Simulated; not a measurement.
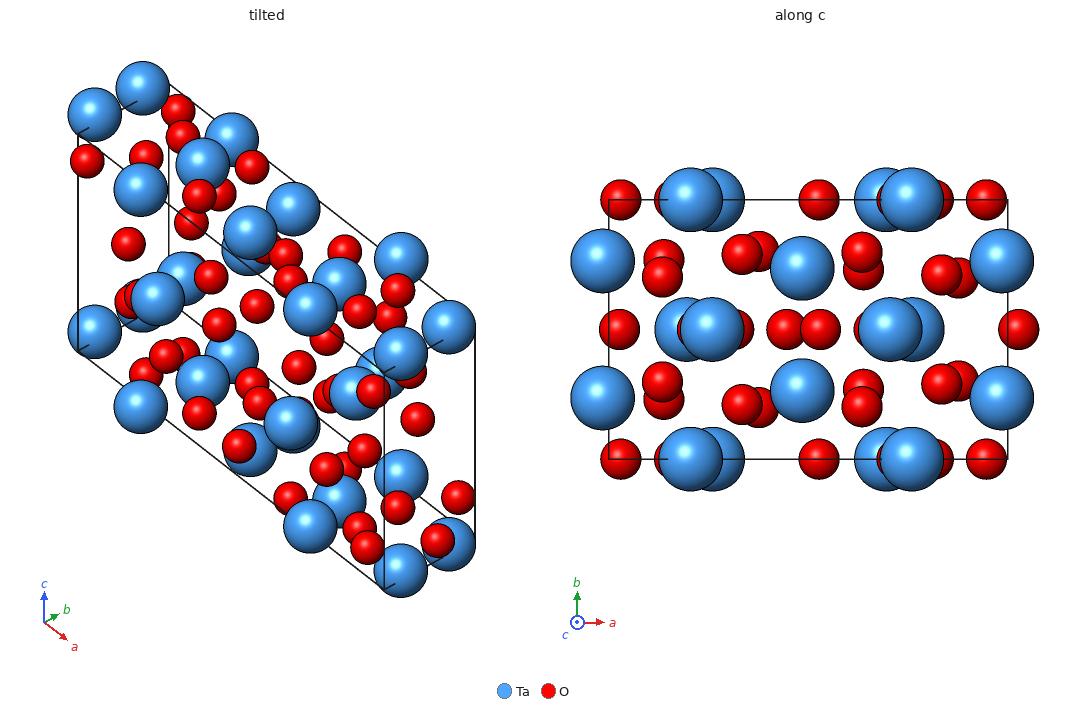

Crystal structure, spheres-only style, seen slightly off an axis and along the c axis. The lines enclose the conventional unit cell; boundary atoms appear with their images.

Ta2O5, space group Cm (No. 8), a = 12.52 Å, b = 6.89 Å, c = 7.08 Å, α = 90.00°, β = 122.01°, γ = 90.00°.

All computed values are from the program, DFT PBEsol, scalar-relativistic, plane waves, PAW. Settings: 420 eV cutoff, k-points about 0.27 Å⁻¹ apart, Gaussian smearing of 0.02 eV, no spin polarisation.

**What is the electronic character?**

An insulator at this level, with a gap of 3.27 eV on the k-mesh (the true edges may lie between mesh points, so the gap can be somewhat smaller).

Its origin is a structure listed in the Materials Project. It was relaxed at fixed volume with DFT PBEsol, scalar-relativistic, plane waves, PAW.

At this level of theory the run's own cell isn't at rest (compressed, at 5 GPa), so its distances can differ from those at equilibrium, the more so the softer the solid.

Cost: the PBEsol fixed-volume relaxation behind this (21 atoms in its input) took 4.7 min of wall time on 4 threads of Intel Xeon at 2.5 GHz (Skylake/Cascade Lake), with a peak memory of 1.2 GiB. The host was shared, so the time is rough. The program was a development build.
